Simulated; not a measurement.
MgTe (F-43m): refractive index against wavelength

The refractive index of MgTe (F-43m) below the direct gap (2.42 eV on the mesh) is read from one computed spectrum, n = √(Re ε).

Cell: a, b, c = 4.571, 4.571, 4.571 Å (primitive vectors), 2 atoms.

Method: PBE, independent particles, k-mesh 6×6×6 with interpolation inside its cells, Gaussian parameter 0.1 eV.

Launch of the response step: `dft run input.yaml --threads 4 --pin off --max-ram 8192MiB --backend cpu --events-out ev --progress --plain --runs-dir out`. The run took 13 s, on 4 threads of AMD EPYC (Zen 3), on a shared host.

```
wavelength (nm)  photon energy E (eV)       n
           3000                 0.413  2.4677
           2000                 0.620  2.4772
           1550                 0.800  2.4888
           1310                 0.946  2.5008
           1064                 1.165       ?
            850                 1.459  2.5633
```

In the single-oscillator model n² − 1 = E₀E_d/(E₀² − E²), so 1/(n² − 1) = E₀/E_d − E²/(E₀E_d) is linear in E².

Working, on the rows shown:

| x = E² (eV²) | y = 1/(n² − 1) |
| --- | --- |
| 0.170801 | 0.196481 |
| 0.384302 | 0.194684 |
| 0.639837 | 0.192525 |
| 0.895757 | 0.190331 |
| 2.12762 | 0.179517 |

Means: x̄ = 0.84366, ȳ = 0.19071. Σ(x − x̄)(y − ȳ) = -0.02047, Σ(x − x̄)² = 2.357. Slope = -0.02047 / 2.357 = -0.008686; intercept = ȳ − slope · x̄ = 0.19804. Turned back into n, the line misses the rows shown by at most 0.00042.

Predict the last column of the withheld row from the fit.

At x = 1.3578 the line gives y = 0.18624, that is 2.5238. The run gave 2.5233, so the interpolation is off by 0.00046, 0.5 % of the range in the table.

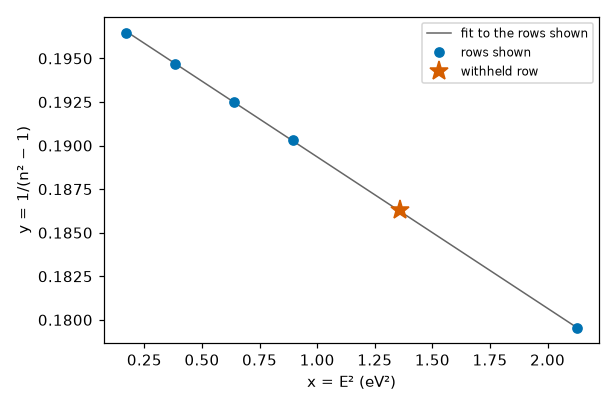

Refitted with all rows, the slope is -0.008673 and the intercept 0.19804. These give E₀ = √(intercept/−slope) = 4.78 eV and E_d = E₀/intercept = 24.1 eV; E₀ is 2.0 times the direct gap. The electronic limit at long wavelengths, without lattice vibrations, is n = √(1 + 1/intercept) = 2.460. Excitons are left out and so are local fields; PBE gaps are as a rule too small. Spin-orbit coupling is left out.

[Logs are printed without paths, hosts, clocks, repeated set-up lines and the standing remarks that a program may print on its own settings, such as how far it seeks lower states.]
